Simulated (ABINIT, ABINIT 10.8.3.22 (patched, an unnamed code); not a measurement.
**KF (Carobbiite): changed settings of a GW run in ABINIT**

What do changed inputs do to GW on KF (Carobbiite)?

Program: ABINIT 10.8.3.22 (patched build). Level of theory: LDA and many-body steps on it, plane waves. Results are calculated unless marked as measured.

## 1. The starting structure

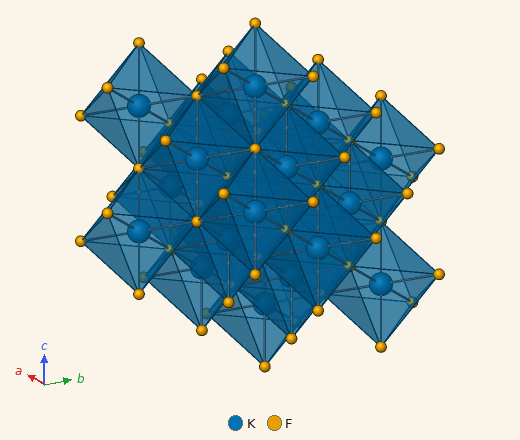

The starting structure, seen from a free direction (potassium blue, fluorine orange). 2×1×1 cells are drawn. This picture shows the conventional cell, with its axes. Some periodic images of atoms are drawn too.

The cell and positions come from the Crystallography Open Database and are kept as given unless a step says otherwise.

## 2. Screening, 4×4×4 mesh, 43 bands, screening to 114.3 eV

This step: ABINIT 10.8.3.22 (patched build); RPA screening on LDA, plane waves, norm-conserving pseudopotentials.

The RPA dielectric matrix is built and inverted for each q.

Input file run.abi:

```
acell 3*1.0 Angstrom
rprim 
  -0.000000000000 2.671850000000 2.671850000000
  2.671850000000 -0.000000000000 2.671850000000
  2.671850000000 2.671850000000 0.000000000000
ntypat 2
znucl 19 9
natom 2
typat 1 2
xred 
  0.000000000000 0.000000000000 0.000000000000
  0.500000000000 0.500000000000 0.500000000000
pp_dirpath "pseudos"
pseudos "K.upf, F.upf"
ecut 36
ngkpt 4 4 4
nshiftk 1
shiftk 0 0 0
kptopt 1
chksymbreak 0
istwfk *1
occopt 1
irdwfk 1
optdriver 3
nband 43
ecuteps 4.2
inclvkb 2
awtr 1
symchi 1
indata_prefix "in"
outdata_prefix "out"
tmpdata_prefix "tmp"
```

Run with:

```
> abinit run.abi > log
```

The log of the run:

```text
.Version 10.8.3.22 of ABINIT. v10.8.2 released Aug 2026.

 Symmetries : space group Fm -3 m (#225); Bravais cF (face-center cubic)
[... echo of the input left out ...]
== DATASET  1 ==================================================================
-   mpi_nproc: 1, omp_nthreads: -1 (-1 if OMP is not activated)

--- !DatasetInfo
iteration_state: {dtset: 1, }
dimensions: {natom: 2, nkpt: 8, mband: 43, nsppol: 1, nspinor: 1, nspden: 1, mpw: 2685, }
cutoff_energies: {ecut:  36.0, pawecutdg:  -1.0, }
electrons: {nelect:   1.60000000E+01, charge:   0.00000000E+00, occopt:   1.00000000E+00, tsmear:   1.00000000E-02, }

 SCREENING: Calculation of the susceptibility and dielectric matrices

 Based on a program developped by R.W. Godby, V. Olevano, G. Onida, and L. Reining.
 Incorporated in ABINIT by V. Olevano, G.-M. Rignanese, and M. Torrent.
.Using double precision arithmetic ; gwpc =  8

[... cell and pseudopotentials left out ...]
--------------------------------------------------------------------------------

 ==== K-mesh for the wavefunctions ====
 Number of points in the irreducible wedge :     8
[... list of points left out ...]
 Together with 48 symmetry operations and time-reversal symmetry
 yields    64 points in the full Brillouin Zone.

 ==== Q-mesh for the screening function ====
 Number of points in the irreducible wedge :     8
[... list of points left out ...]
 Together with 48 symmetry operations and time-reversal symmetry
 yields    64 points in the full Brillouin Zone.

 setmesh: FFT mesh size selected  =    25x   25x   25
          total number of points  =        15625

 vcoul_init : cutoff-mode = AUXILIARY_FUNCTION
 q-points for optical limit:   1
     1)      0.000010    0.000020    0.000030

- screening: taking advantage of time-reversal symmetry
- Maximum band index for partially occupied states nbvw = 8
- Remaining bands to be divided among processors   nbcw = 35
- Number of bands treated by each node ~35

 Number of electrons calculated from density =   16.0000; Expected =   16.0000
 average of density, n =  0.062152
 r_s =    1.5661
 omega_plasma =   24.0483 [eV]

 calculating chi0 at frequencies [eV] :
  1    0.000000E+00    0.000000E+00
  2    0.000000E+00    2.404829E+01

--------------------------------------------------------------------------------
  q-point number  1        q = ( 0.000000, 0.000000, 0.000000) [r.l.u.]
--------------------------------------------------------------------------------
[... chi0 elements left out ...]
 For q-point:  0.000010 0.000020 0.000030
  dielectric constant =   1.9501
  dielectric constant without local fields =   2.1521

  Average fulfillment of the sum rule on Im[epsilon] for q-point    1 :     42.91  [%]
[... wings left out ...]
  q-point number  2        q = ( 0.250000, 0.000000, 0.000000) [r.l.u.]
--------------------------------------------------------------------------------
[... chi0 elements left out ...]
  Average fulfillment of the sum rule on Im[epsilon] for q-point    2 :     58.73  [%]

 [... 6 further q-points ...]
```

Run time: 14 s. Hardware: 1 MPI rank of Arm Neoverse V1, shared host; peak memory 0.16 GiB.

This step gave:

- ε∞ with local fields, on this mesh, along the program's q direction: 1.950
- the same without local fields: 2.152
- plasma frequency: 24.05 eV
- plane waves in the screening matrix: 113

Local fields lower ε∞ by 9 %. On a Γ-centred mesh this coarse the value itself is usually too large, while a short band sum pulls it down.

## 3. Base

The self-energy is evaluated for the states that the input lists, and the levels follow from it, in one-shot runs by the linearised quasiparticle equation.

This step: G0W0 on LDA, plane waves, norm-conserving pseudopotentials.

Changes to run.abi since step 2:

```diff
@@ -23,8 +23,15 @@
 irdwfk 1
-optdriver 3
+optdriver 4
 nband 43
+gwcalctyp 0
+ecutsigx 36
+symsigma 1
+nkptgw 1
+kptgw 
+  0.0000000000 0.0000000000 0.0000000000
+bdgw 
+  6 12
 ecuteps 4.2
-inclvkb 2
-awtr 1
-symchi 1
+irdscr 1
+ppmodel 1
 indata_prefix "in"
```

Run with:

```
> abinit run.abi > log
```

The log of the run:

```text
.Version 10.8.3.22 of ABINIT. v10.8.2 released Aug 2026.

 Symmetries : space group Fm -3 m (#225); Bravais cF (face-center cubic)
[... echo of the input left out ...]
== DATASET  1 ==================================================================
-   mpi_nproc: 1, omp_nthreads: -1 (-1 if OMP is not activated)

--- !DatasetInfo
iteration_state: {dtset: 1, }
dimensions: {natom: 2, nkpt: 8, mband: 43, nsppol: 1, nspinor: 1, nspden: 1, mpw: 2685, }
cutoff_energies: {ecut:  36.0, pawecutdg:  -1.0, }
electrons: {nelect:   1.60000000E+01, charge:   0.00000000E+00, occopt:   1.00000000E+00, tsmear:   1.00000000E-02, }

 SIGMA: Calculation of the GW corrections

 Based on a program developped by R.W. Godby, V. Olevano, G. Onida, and L. Reining.
 Incorporated in ABINIT by V. Olevano, G.-M. Rignanese, and M. Torrent.
.Using double precision arithmetic ; gwpc =  8

[... cell and pseudopotentials left out ...]
--------------------------------------------------------------------------------

 ==== K-mesh for the wavefunctions ====
 Number of points in the irreducible wedge :     8
[... list of points left out ...]
 Together with 48 symmetry operations and time-reversal symmetry
 yields    64 points in the full Brillouin Zone.

 ==== Q-mesh for screening function ====
 Number of points in the irreducible wedge :     8
[... list of points left out ...]
 Together with 48 symmetry operations and time-reversal symmetry
 yields    64 points in the full Brillouin Zone.

 vcoul_init : cutoff-mode = AUXILIARY_FUNCTION
 q-points for optical limit:   1
     1)      0.000010    0.000020    0.000030
 setmesh: FFT mesh size selected  =    40x   40x   40
          total number of points  =        64000

 Number of electrons calculated from density =   16.0000; Expected =   16.0000
 average of density, n =  0.062152
 r_s =    1.5661
 omega_plasma =   24.0483 [eV]

 === KS Band Gaps ===
  >>>> For spin  1
   Minimum direct gap =   5.8215 [eV], located at k-point      :   0.0000  0.0000  0.0000
   Fundamental gap    =   5.8215 [eV], Top of valence bands at :   0.0000  0.0000  0.0000
                                       Bottom of conduction at :   0.0000  0.0000  0.0000
 SIGMA fundamental parameters:
 PLASMON POLE MODEL  1
 number of plane-waves for SigmaX                 2685
 number of plane-waves for SigmaC and W            113
 number of plane-waves for wavefunctions          2685
 number of bands                                    43
 number of independent spin polarizations            1
 number of spinorial components                      1
 number of k-points in IBZ                           8
 number of q-points in IBZ                           8
 number of symmetry operations                      48
 number of k-points in BZ                           64
 number of q-points in BZ                           64
 number of frequencies for dSigma/dE                 9
 frequency step for dSigma/dE [eV]                0.25
 number of omega for Sigma on real axis              0
 max omega for Sigma on real axis  [eV]           0.00
 zcut for avoiding poles [eV]                     0.10

 EPSILON^-1 parameters (SCR file):
 dimension of the eps^-1 matrix on file            113
 dimension of the eps^-1 matrix used               113
 number of plane-waves for wavefunctions          2685
 number of bands                                    43
 number of q-points in IBZ                           8
 number of frequencies                               2
 number of real frequencies                          1
 number of imag frequencies                          1

 matrix elements of self-energy operator (all in [eV])

 Perturbative Calculation

--- !SelfEnergy_ee
iteration_state: {dtset: 1, }
kpoint     : [   0.000,    0.000,    0.000, ]
spin       : 1
KS_gap     :    5.821
QP_gap     :    9.829
Delta_QP_KS:    4.007
data: !SigmaeeData |
     Band     E0 <VxcDFT>   SigX SigC(E0)      Z dSigC/dE  Sig(E)    E-E0       E
        6  -0.305 -21.597 -29.368   5.038   0.808  -0.237 -23.806  -2.209  -2.515
        7  -0.305 -21.597 -29.368   5.038   0.808  -0.237 -23.806  -2.209  -2.515
        8  -0.305 -21.597 -29.368   5.038   0.808  -0.237 -23.806  -2.209  -2.515
        9   5.516  -8.806  -4.130  -2.670   0.896  -0.116  -7.008   1.798   7.314
       10  10.239 -11.047  -4.836  -2.726   0.890  -0.123  -7.945   3.102  13.340
       11  10.239 -11.047  -4.836  -2.726   0.890  -0.123  -7.945   3.102  13.340
       12  10.239 -11.047  -4.836  -2.726   0.890  -0.123  -7.945   3.102  13.340

== END DATASET(S) ==============================================================
================================================================================

 -outvars: echo values of variables after computation  --------
           etotal      0.0000000000E+00
            nband          43
             nkpt           8
          spgroup         225
 [... the other variables as echoed above ...]

 Calculation completed.
```

The job ended after 4.2 s (1 MPI rank; peak memory 0.18 GiB).

This step gave:

* G0W0 gap on the points computed: 9.829 eV
* starting gap on the mesh: 5.822 eV
* k of the valence top: 0, 0, 0
* k of the conduction bottom: 0, 0, 0
* Z at the valence top: 0.808
* Z at the conduction bottom: 0.896
* least direct G0W0 gap on the computed points: 9.829 eV

The gap on the mesh goes from 5.82 eV to 9.83 eV, a correction of +4.01 eV.

## 4. Scissors in G

Changes to run.abi since step 3:

```diff
@@ -36,2 +36,3 @@
 ppmodel 1
+mbpt_sciss 0.5 eV
 indata_prefix "in"
```

Run with:

```
> abinit run.abi > log
```

The log of the run:

```text
.Version 10.8.3.22 of ABINIT. v10.8.2 released Aug 2026.

 Symmetries : space group Fm -3 m (#225); Bravais cF (face-center cubic)
[... echo of the input left out ...]
== DATASET  1 ==================================================================
-   mpi_nproc: 1, omp_nthreads: -1 (-1 if OMP is not activated)

--- !DatasetInfo
iteration_state: {dtset: 1, }
dimensions: {natom: 2, nkpt: 8, mband: 43, nsppol: 1, nspinor: 1, nspden: 1, mpw: 2685, }
cutoff_energies: {ecut:  36.0, pawecutdg:  -1.0, }
electrons: {nelect:   1.60000000E+01, charge:   0.00000000E+00, occopt:   1.00000000E+00, tsmear:   1.00000000E-02, }

 SIGMA: Calculation of the GW corrections

 Based on a program developped by R.W. Godby, V. Olevano, G. Onida, and L. Reining.
 Incorporated in ABINIT by V. Olevano, G.-M. Rignanese, and M. Torrent.
.Using double precision arithmetic ; gwpc =  8

[... cell and pseudopotentials left out ...]
--------------------------------------------------------------------------------

 ==== K-mesh for the wavefunctions ====
 Number of points in the irreducible wedge :     8
[... list of points left out ...]
 Together with 48 symmetry operations and time-reversal symmetry
 yields    64 points in the full Brillouin Zone.

 ==== Q-mesh for screening function ====
 Number of points in the irreducible wedge :     8
[... list of points left out ...]
 Together with 48 symmetry operations and time-reversal symmetry
 yields    64 points in the full Brillouin Zone.

 vcoul_init : cutoff-mode = AUXILIARY_FUNCTION
 q-points for optical limit:   1
     1)      0.000010    0.000020    0.000030
 setmesh: FFT mesh size selected  =    40x   40x   40
          total number of points  =        64000

 Number of electrons calculated from density =   16.0000; Expected =   16.0000
[...]
number of frequencies for dSigma/dE                 9
 frequency step for dSigma/dE [eV]                0.25
 number of omega for Sigma on real axis              0
 max omega for Sigma on real axis  [eV]           0.00
 zcut for avoiding poles [eV]                     0.10
 scissor energy [eV]                              0.50

 EPSILON^-1 parameters (SCR file):
 dimension of the eps^-1 matrix on file            113
 dimension of the eps^-1 matrix used               113
 number of plane-waves for wavefunctions          2685
 number of bands                                    43
 number of q-points in IBZ                           8
 number of frequencies                               2
 number of real frequencies                          1
 number of imag frequencies                          1

 matrix elements of self-energy operator (all in [eV])

 Perturbative Calculation

--- !SelfEnergy_ee
iteration_state: {dtset: 1, }
kpoint     : [   0.000,    0.000,    0.000, ]
spin       : 1
KS_gap     :    5.821
QP_gap     :    9.869
Delta_QP_KS:    4.048
data: !SigmaeeData |
     Band     E0 <VxcDFT>   SigX SigC(E0)      Z dSigC/dE  Sig(E)    E-E0       E
        6  -0.305 -21.597 -29.368   5.048   0.809  -0.237 -23.799  -2.202  -2.508
        7  -0.305 -21.597 -29.368   5.048   0.809  -0.237 -23.799  -2.202  -2.508
        8  -0.305 -21.597 -29.368   5.048   0.809  -0.237 -23.799  -2.202  -2.508
        9   5.516  -8.806  -4.130  -2.675   0.896  -0.116  -6.961   1.846   7.362
       10  10.239 -11.047  -4.836  -2.731   0.890  -0.123  -7.894   3.153  13.391
       11  10.239 -11.047  -4.836  -2.731   0.890  -0.123  -7.894   3.153  13.391
       12  10.239 -11.047  -4.836  -2.731   0.890  -0.123  -7.894   3.153  13.391

== END DATASET(S) ==============================================================
================================================================================

 -outvars: echo values of variables after computation  --------
           etotal      0.0000000000E+00
            nband          43
             nkpt           8
          spgroup         225
 [... the other variables as echoed above ...]

 Calculation completed.
```

Wall time 4.2 s (1 MPI rank); peak memory 0.18 GiB.

This step gave:

```yaml
g0w0_gap_on_the_points_computed: 9.870 eV
starting_gap_on_the_mesh: 5.822 eV
k_of_the_valence_top: 0, 0, 0
k_of_the_conduction_bottom: 0, 0, 0
z_at_the_valence_top: 0.809
z_at_the_conduction_bottom: 0.896
least_direct_g0w0_gap_on_the_computed_points: 9.870 eV
```

## 5. Contour deformation on a plasmon-pole file

Changes to run.abi since step 4:

```diff
@@ -25,3 +25,3 @@
 nband 43
-gwcalctyp 0
+gwcalctyp 2
 ecutsigx 36
@@ -35,4 +35,2 @@
 irdscr 1
-ppmodel 1
-mbpt_sciss 0.5 eV
 indata_prefix "in"
```

Run with:

```
> abinit run.abi > log
```

The log of the run:

```text
.Version 10.8.3.22 of ABINIT. v10.8.2 released Aug 2026.

 Symmetries : space group Fm -3 m (#225); Bravais cF (face-center cubic)
================================================================================
 Values of the parameters that define the memory need of the present run
     intxc =       0    ionmov =       0      iscf =       7    lmnmax =       6
     lnmax =       6     mgfft =      40  mpssoang =       3    mqgrid =    3001
     natom =       2  nloc_mem =       1    nspden =       1   nspinor =       1
    nsppol =       1      nsym =      48    n1xccc =    2501    ntypat =       2
    occopt =       1   xclevel =       1
-    mband =          43        mffmem =           1         mkmem =           8
       mpw =        2685          nfft =       64000          nkpt =           8
================================================================================
  Rough estimation (10% accuracy) of disk space for files :
================================================================================

--------------------------------------------------------------------------------
------------- Echo of variables that govern the present computation ------------
--------------------------------------------------------------------------------
 -outvars: echo values of preprocessed input variables --------
            acell      1.8897261259E+00  1.8897261259E+00  1.8897261259E+00 Bohr

             bdgw           6      12
      chksymbreak           0
             ecut      3.60000000E+01 Hartree
          ecuteps      4.20000000E+00 Hartree
         ecutsigx      3.60000000E+01 Hartree
          ecutwfn      3.60000000E+01 Hartree
-          fftalg         112
        gwcalctyp           2
           irdscr           1
           irdwfk           1

[...]
1)      0.000010    0.000020    0.000030
 setmesh: FFT mesh size selected  =    40x   40x   40
          total number of points  =        64000

 Number of electrons calculated from density =   16.0000; Expected =   16.0000
 average of density, n =  0.062152
 r_s =    1.5661
 omega_plasma =   24.0483 [eV]

 === KS Band Gaps ===
  >>>> For spin  1
   Minimum direct gap =   5.8215 [eV], located at k-point      :   0.0000  0.0000  0.0000
   Fundamental gap    =   5.8215 [eV], Top of valence bands at :   0.0000  0.0000  0.0000
                                       Bottom of conduction at :   0.0000  0.0000  0.0000
 SIGMA fundamental parameters:
 CONTOUR DEFORMATION
 number of plane-waves for SigmaX                 2685
 number of plane-waves for SigmaC and W            113
 number of plane-waves for wavefunctions          2685
 number of bands                                    43
 number of independent spin polarizations            1
 number of spinorial components                      1
 number of k-points in IBZ                           8
 number of q-points in IBZ                           8
 number of symmetry operations                      48
 number of k-points in BZ                           64
 number of q-points in BZ                           64
 number of frequencies for dSigma/dE                 9
 frequency step for dSigma/dE [eV]                0.25
 number of omega for Sigma on real axis              0
 max omega for Sigma on real axis  [eV]           0.00
 zcut for avoiding poles [eV]                     0.10

 EPSILON^-1 parameters (SCR file):
 dimension of the eps^-1 matrix on file            113
 dimension of the eps^-1 matrix used               113
 number of plane-waves for wavefunctions          2685
 number of bands                                    43
 number of q-points in IBZ                           8
 number of frequencies                               2
 number of real frequencies                          1
 number of imag frequencies                          1

 matrix elements of self-energy operator (all in [eV])

 Perturbative Calculation

--- !ERROR
message: |
    Fatal error

--- from the log ---
Fatal error
```

Run time: 2.4 s. Hardware: 1 MPI rank; peak memory 0.18 GiB.

The run stopped with an error after 2.4 s.

The fault put into this input: contour deformation on a plasmon-pole file.

## 6. Side by side

Times are wall times on 1 MPI rank of Arm Neoverse V1, shared host, good to a factor of about two. A run's time includes the screening step that it read.

```
          run   mesh  bands  screening cutoff (eV)  DFT gap (eV)  gap on the mesh (eV)  direct (eV)  ε∞ used  time
         base  4×4×4     43                  114.3         5.822                 9.829        9.829     1.95  18 s
scissors in G  4×4×4     43                  114.3         5.822                 9.870        9.870     1.95  18 s
```

## 7. Results

| Quantity | Value |
| --- | --- |
| base | 9.829 eV |
| scissors in G | 9.870 eV |
| known limits | not at the basis limit; coarse k mesh |

Scissors in G: +0.041 eV against base (keys changed: mbpt_sciss). Bands and cutoff are finite, so the gap is not at the basis limit. The miss can reach some tenths of an eV and take either sign; the mesh is an error of its own. In the G0W0 runs levels were corrected at 1 k point alone, so a gap called «on the mesh» is the least over those, and an edge elsewhere would be missed. The 4×4×4 mesh is coarse for this cell, which bears on the long-range parts of exchange and screening.

[Paths, hosts, dates, memory and timing lines, banners, echoed tables and standing remarks are left out of the program output.]

[Logs are printed without paths, hosts, clocks, repeated set-up lines and the standing remarks that a program may print on its own settings, such as how far it seeks lower states.]

[Runs of the session that timed out or met a known fault of the program may be left out.]

[Hosts, paths, dates, database ids (printed as entryN), source tags and the programs' standing remarks are cut or masked in the printed files.]

[G0W0 gaps are taken among the corrected bands and points alone; a level outside them can change the order at an edge.]

[Where the unnamed code stands beside ABINIT at settings called matched, ABINIT's density can come from a denser mesh and the files from another edition; pairs whose starting gaps differed by over 0.03 eV were left out, so agreement reads better than it is.]
